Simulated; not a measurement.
# GeAsH₃ (triplet): one geometry, many settings at a displaced geometry (v1)

Aim: run GeAsH₃ (triplet) at one geometry under a spread of methods and options, and see what each costs and gives.

Program: an electronic-structure code, Gaussian basis. Level of theory: the settings change from run to run. These are calculated values, not measurements.

27 further runs of the same task are left out: 17 that didn't finish, 10 set aside as unsound or not needed.

## (1) What is computed

The geometry is a PBE0/def2-TZVP stationary point (not a proven minimum) with its atoms shifted at random (size 0.040 Å). No spin-orbit coupling is included. The filled d shell of Ge, As may be among the frozen orbitals whatever the setting's name suggests; the logs give the count.

5 atoms, charge 0, spin multiplicity 3.

Atoms are counted from 1 here; the program's logs count them from 0.

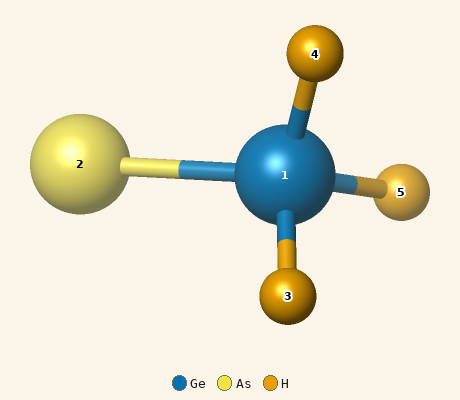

The geometry (germanium blue, arsenic yellow, hydrogen amber); atoms are numbered from 1 in the order of the file.

## (2) HF/cc-pVDZ

The input, in.yaml:

```yaml
crystal:
  periodic: [false, false, false]
  atoms:
    - {symbol: Ge, position_ang: [-1.190815, -0.000337, 0.008694]}
    - {symbol: As, position_ang: [1.225552, 0.000219, -0.006758]}
    - {symbol: H, position_ang: [-1.686524, 1.483541, -0.042172]}
    - {symbol: H, position_ang: [-1.772103, -0.747535, 1.235609]}
    - {symbol: H, position_ang: [-1.818960, -0.728005, -1.317695]}
basis:
  gaussian: {orbitals: cc-pVDZ}
magnetization: {spin_polarized: false, initial_magnetization: 2}
hamiltonian: {xc: hf}
output: {forces: true, orbitals: {seedname: orbitals}}
```

Launch:

```sh
$ dft run in.yaml --threads 1 --pin off --events-out ev --progress --plain --max-ram 2393MiB
```

Standard output:

```text
Functional definition: HF
  name "HF"
  cite "Fock, Z. Phys. 61, 126 (1930) doi:10.1007/BF01340294"
  parent pbe
  exchange = exact_x
  correlation = 0
784 factors; integrals over basis functions are off by at most 9.6e-4 eV
mean field evaluation 1: about -117313.9235 eV, gradient 9.5e0 eV
mean field evaluation 2: about -117313.9257 eV, gradient 9.5e0 eV
mean field evaluation 4: about -117314.7334 eV, gradient 7.1e-1 eV
mean field evaluation 8: about -117314.7359 eV, gradient 2.0e-4 eV
mean field -117314.73593986 eV, -4311.2370270059 hartree, gradient 1.9e-5 eV, S^2 2.000000; 0 other end points of the search recorded, 0 dependent functions left out
the calculation of the forces begins
reference -117314.73593986 eV, -4311.2370270059 hartree; 35, 33 occupied and 34, 36 virtual orbitals, 784 factors
Total energy: -117314.73593986 eV, -4311.2370270059 hartree
Atom 0 at    -1.190815    -0.000337     0.008694 Å, force    -1.256967    -0.277565    -1.153150 eV/Å
Atom 1 at     1.225552     0.000219    -0.006758 Å, force     0.322532    -0.067152    -0.006087 eV/Å
Atom 2 at    -1.686524     1.483541    -0.042172 Å, force     0.114221    -0.461679     0.152518 eV/Å
Atom 3 at    -1.772103    -0.747535     1.235609 Å, force     0.144926     0.212010    -0.127926 eV/Å
Atom 4 at    -1.818960    -0.728005    -1.317695 Å, force     0.675287     0.594384     1.134646 eV/Å
Dipole moment:    -0.045516     0.005183     0.047079 e Å
```

It took 8 s on 1 thread of Intel Xeon at 2.50GHz, shared host.

## (3) CCSD on UHF/cc-pVDZ

in.yaml, as its differences from that of step 2:

```diff
@@ -10,4 +10,4 @@
   gaussian: {orbitals: cc-pVDZ}
-magnetization: {spin_polarized: false, initial_magnetization: 2}
-hamiltonian: {xc: hf}
-output: {forces: true, orbitals: {seedname: orbitals}}
+magnetization: {spin_polarized: true, initial_magnetization: 2}
+correlation: {method: ccsd, electrons: outside_noble_gas}
+output: {forces: true}
```

Launched as before.

Standard output, shortened:

```text
Functional definition: HF
  name "HF"
  cite "Fock, Z. Phys. 61, 126 (1930) doi:10.1007/BF01340294"
  parent pbe
[...]
784 factors; integrals over basis functions are off by at most 9.6e-4 eV
[...]
mean field -117314.87585159 eV, -4311.2421686670 hartree, gradient 9.4e-6 eV, S^2 2.016613; 1 other end points of the search recorded, 0 dependent functions left out
determinant -117314.87585159 eV, -4311.2421686670 hartree, with singles and doubles -117320.49791254 eV, -4311.4487755964 hartree
determinant -117312.17407407 eV, -4311.1428801743 hartree, with singles and doubles -117317.82413175 eV, -4311.3505159645 hartree
28 core orbitals not correlated: weight in the atoms' cores, before any rotation towards them, 0.999 or more for the frozen orbitals, at most 0.000 for the correlated occupied ones
reference -117314.87585159 eV, -4311.2421686670 hartree; 7, 5 occupied and 34, 36 virtual orbitals, 784 factors
second order -4.54200778 eV of doubles, -0.00000000 eV of singles
cycle   1  -5.62209117 eV  change   -3.0e-5 eV  update   3.5e-4
[...]
cycle   8  -5.62214707 eV  change    1.7e-6 eV  update   7.2e-7
[...]
Total energy: -117320.49799866 eV, -4311.4487787610 hartree
Atom 0 at    -1.190815    -0.000337     0.008694 Å, force    -1.092094    -0.281712    -1.093698 eV/Å
Atom 1 at     1.225552     0.000219    -0.006758 Å, force     0.460104    -0.056758    -0.007350 eV/Å
Atom 2 at    -1.686524     1.483541    -0.042172 Å, force     0.034644    -0.301111     0.128783 eV/Å
Atom 3 at    -1.772103    -0.747535     1.235609 Å, force     0.042500     0.123719    -0.007419 eV/Å
Atom 4 at    -1.818960    -0.728005    -1.317695 Å, force     0.554847     0.515862     0.979685 eV/Å
Dipole moment:    -0.008804     0.004473     0.039610 e Å
```

Run time: 32 s. Hardware: 1 thread of Intel Xeon at 2.50GHz, shared host.

From the report: ⟨S²⟩ of the determinant 2.017 (pure triplet: 2.00); correlation -5.6221 eV; T1 0.014; largest double amplitude 0.06.

## (4) BCCD(T) on UHF/cc-pVDZ

in.yaml, as its differences from that of step 3:

```diff
@@ -11,3 +11,2 @@
 magnetization: {spin_polarized: true, initial_magnetization: 2}
-correlation: {method: ccsd, electrons: outside_noble_gas}
-output: {forces: true}
+correlation: {method: bccd_t, electrons: outside_noble_gas}
```

Same command.

Standard output, shortened:

```text
Functional definition: HF
  name "HF"
  cite "Fock, Z. Phys. 61, 126 (1930) doi:10.1007/BF01340294"
  parent pbe
[...]
784 factors; integrals over basis functions are off by at most 9.6e-4 eV
[...]
mean field -117314.87585159 eV, -4311.2421686670 hartree, gradient 9.4e-6 eV, S^2 2.016613; 1 other end points of the search recorded, 0 dependent functions left out
determinant -117314.87585159 eV, -4311.2421686670 hartree, with singles and doubles -117320.49791254 eV, -4311.4487755964 hartree
determinant -117312.17407407 eV, -4311.1428801743 hartree, with singles and doubles -117317.82413175 eV, -4311.3505159645 hartree
28 core orbitals not correlated: weight in the atoms' cores, before any rotation towards them, 0.999 or more for the frozen orbitals, at most 0.000 for the correlated occupied ones
reference -117314.87585159 eV, -4311.2421686670 hartree; 7, 5 occupied and 34, 36 virtual orbitals, 784 factors
second order -4.54200778 eV of doubles, -0.00000000 eV of singles
cycle   1  -5.61751440 eV  change    4.5e-3 eV  update   3.6e-3
[...]
cycle   7  -5.61689488 eV  change    1.6e-6 eV  update   5.7e-6
perturbative correction -0.14264194 eV, -0.0052419945 hartree
Total energy: -117320.63538841 eV, -4311.4538277412 hartree
```

Run time: 22 s. Hardware: 1 thread of Intel Xeon at 2.50GHz, shared host.

From the report: ⟨S²⟩ of the determinant 2.017 (pure triplet: 2.00); correlation -5.7595 eV; largest double amplitude 0.06.

## (5) NEVPT2(2,4)/cc-pVDZ

in.yaml, as its differences from that of step 4:

```diff
@@ -9,4 +9,8 @@
 basis:
-  gaussian: {orbitals: cc-pVDZ}
-magnetization: {spin_polarized: true, initial_magnetization: 2}
-correlation: {method: bccd_t, electrons: outside_noble_gas}
+  gaussian: {orbitals: cc-pVDZ, point_charges: [{charge: -0.50, position_ang: [5.171, 0.354, -0.826]}]}
+magnetization: {spin_polarized: false, initial_magnetization: 2}
+hamiltonian: {pseudopotentials: {relativity: none}}
+correlation: {method: sc_nevpt2, electrons: outside_noble_gas, active_space: {window: {electrons: 2, orbitals: 4}}}
+accuracy: high
+scf: {lower_state_search: off}
+output: {forces: true}
```

Same command.

Standard output, shortened:

```text
Functional definition: HF
  name "HF"
  cite "Fock, Z. Phys. 61, 126 (1930) doi:10.1007/BF01340294"
  parent pbe
[...]
1478 factors; integrals over basis functions are off by at most 4.5e-9 eV
[...]
mean field -117314.73144605 eV, -4311.2368618612 hartree, gradient 1.8e-8 eV, S^2 2.000000; 0 other end points of the search recorded, 0 dependent functions left out
reference -117314.73144605 eV, -4311.2368618612 hartree; 35, 33 occupied and 34, 36 virtual orbitals, 1478 factors
state -117314.83455074 eV, -4311.2406508888 hartree
state -117314.83455074 eV, -4311.2406508888 hartree; corrected -117319.46272830 eV, -4311.4107332770 hartree
[...]
Total energy: -117319.46272830 eV, -4311.4107332770 hartree
Atom 0 at    -1.190815    -0.000337     0.008694 Å, force    -0.904253    -0.276857    -1.136723 eV/Å
Atom 1 at     1.225552     0.000219    -0.006758 Å, force     0.434799    -0.067277    -0.007680 eV/Å
Atom 2 at    -1.686524     1.483541    -0.042172 Å, force    -0.029901    -0.364139     0.135999 eV/Å
Atom 3 at    -1.772103    -0.747535     1.235609 Å, force    -0.010649     0.153583    -0.048563 eV/Å
Atom 4 at    -1.818960    -0.728005    -1.317695 Å, force     0.526583     0.555472     1.054278 eV/Å
Dipole moment:     0.208189     0.012675     0.024092 e Å
Checks for a lower state left out: stability, starts, cluster_reference, orbital_swaps, neighbouring_geometries, increment
```

It took 42 s on 1 thread of Intel Xeon at 2.50GHz, shared host; peak memory 0.38 GiB.

From the report: 16 determinants; active occupations 1.00, 1.00, 0.00, 0.00.

## (6) The runs in one table

Where basis and cores are those of an earlier UCCSDT(Q)/cc-pVDZ run (-117320.6701 eV), and the state is the same kind, the miss against it is given.

```
                                      level         correlated  functions   energy (eV)  from UCCSDT(Q) (meV)  time
                                 HF/cc-pVDZ                            69  -117314.7359                5934.2   8 s
                        CCSD on UHF/cc-pVDZ  outside noble gas         69  -117320.4980                 172.1  32 s
                     BCCD(T) on UHF/cc-pVDZ  outside noble gas         69  -117320.6354                  34.7  22 s
NEVPT2(2,4)/cc-pVDZ (beside a point charge)  outside noble gas         69  -117319.4627                        42 s
```

## (7) Results

| quantity | value |
| --- | --- |
| runs | 4 |
| quickest | HF/cc-pVDZ, 8 s |
| slowest | NEVPT2(2,4)/cc-pVDZ (beside a point charge), 42 s |

**Reading.** Total energies in different bases, with other cores or another treatment of relativity can't be set against each other. NEVPT2(2,4)/cc-pVDZ (beside a point charge) took 5 times as long as HF/cc-pVDZ; the jobs differ in more than the method. Among the correlated runs with a miss given, it spans +35 to +172 meV. Hartree-Fock, CASSCF and CASCI lack dynamic correlation by design.
